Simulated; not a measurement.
# V_H in AlH₃: formation energy and charge states

An H vacancy (V_H) in AlH₃ (Fd3̄m), in a supercell of 128 atoms. The energies are PBEsol results of an electronic-structure code. Formation energies are given under Al-rich conditions. The solid line is the lowest formation energy, dotted lines continue each charge state, and the slope is the charge.

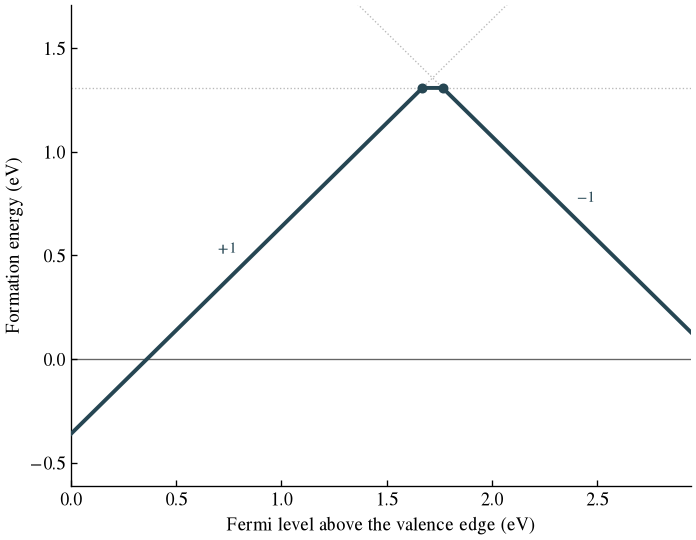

As the Fermi level rises through the gap, the lowest state goes +1 → 0 → −1. The transition levels are ε(+1/0) = 1.67 eV and ε(0/−1) = 1.77 eV above the valence edge. The range of 0 is narrower than the shift that the finite-size corrections give these levels, so it is uncertain. The formation energy is negative below about 0.4 eV; the crystal would take up the defect until the Fermi level leaves that range.

```
charge state  formation energy at the valence edge (eV)  at the conduction edge (eV)
          +1                                      −0.36                         2.58
           0                                       1.31                         1.31
          −1                                       3.07                         0.13
```

Charge states from +1 to −1 were run. The corrections for finite cell size reach 0.22 eV. The gap of 2.94 eV is that of PBEsol, which is as a rule too small; with a hybrid functional levels can move by several tenths of an eV too. Whether AlH₃ takes this structure at room conditions isn't tested here. Each limit is set by that element alone; where another compound of these elements is stable, the true range is narrower.

Values given without a source come from calculations.

Measured cost of this study's runs, whether or not they are used above, all on 4 threads of Arm Neoverse V2, shared host:

| run | level | formula | atoms | charge | k-mesh | cutoff | wall time |
| --- | --- | --- | --- | --- | --- | --- | --- |
| cell relaxation | PBEsol | AlH3 | 16 | 0 | 6×6×6 | 420 eV | 2.8 s |
| DFPT phonons | PBEsol | AlH3 | 16 | 0 | 5×5×5 | 420 eV | 44 s |
| relaxation of atoms | PBEsol | Al32H95 | 127 | -1 | 1×1×1 | 420 eV | 35 s |
| relaxation of atoms | PBEsol, spin-polarised | Al32H95 | 127 | 0 | 1×1×1 | 420 eV | 50 s |
| relaxation of atoms | PBEsol | Al32H95 | 127 | +1 | 1×1×1 | 420 eV | 64 s |
| relaxation of atoms and bands | PBEsol | AlH3 | 16 | 0 | 2×2×2 | 420 eV | 2.8 s |
| SCF, from a saved state | PBEsol | Al32H95 | 127 | -1 | 2×2×2 | 420 eV | 83 s |
| SCF and fields at the nuclei, from a saved state | PBEsol, spin-polarised | Al32H95 | 127 | 0 | 2×2×2 | 420 eV | 3.9 min |
| SCF, from a saved state | PBEsol | Al32H95 | 127 | +1 | 2×2×2 | 420 eV | 80 s |
| SCF and bands | PBEsol | AlH3 | 16 | 0 | 4×4×4 | 420 eV | 5.8 s |
| place-levels (post-processing) | PBEsol | Al32H95 | 127 | 0 | – | – | 0.24 s |

Each time is that of one step. Some steps read the files of earlier runs, which need not all be listed here.
